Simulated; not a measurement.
# The crystal structure of LaCuS₂

LaCuS₂ in the monoclinic space group P2₁/c; a = 6.616 Å, b = 7.311 Å, c = 6.931 Å and β = 98.0°. Cell and atoms were relaxed with r²SCAN.

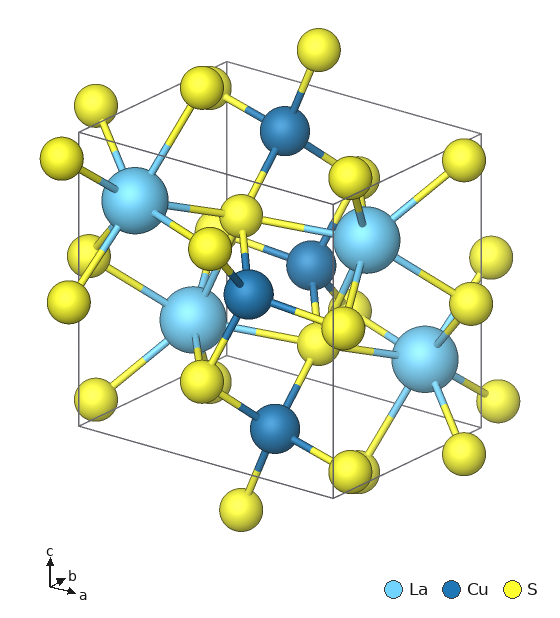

The frame is the conventional cell. Atoms beyond the cell are drawn where they complete the neighbours of those inside.

**How many S atoms surround each La, and how far away?** Seven S, six at 2.87–2.96 Å and one at 3.14 Å.

**How many S atoms surround each Cu, and how are they arranged?** Four S, at the corners of a distorted tetrahedron, three at 2.33–2.37 Å and one at 2.56 Å.

Whether LaCuS₂ takes this structure at room conditions isn't tested here.

Cost of the run (cell relaxation, r2SCAN, LaCuS2, 16 atoms, k-mesh 4×4×4, cutoff 500 eV): 51 s of wall time on 4 threads of AMD EPYC 9R45 (Zen 5), shared host.
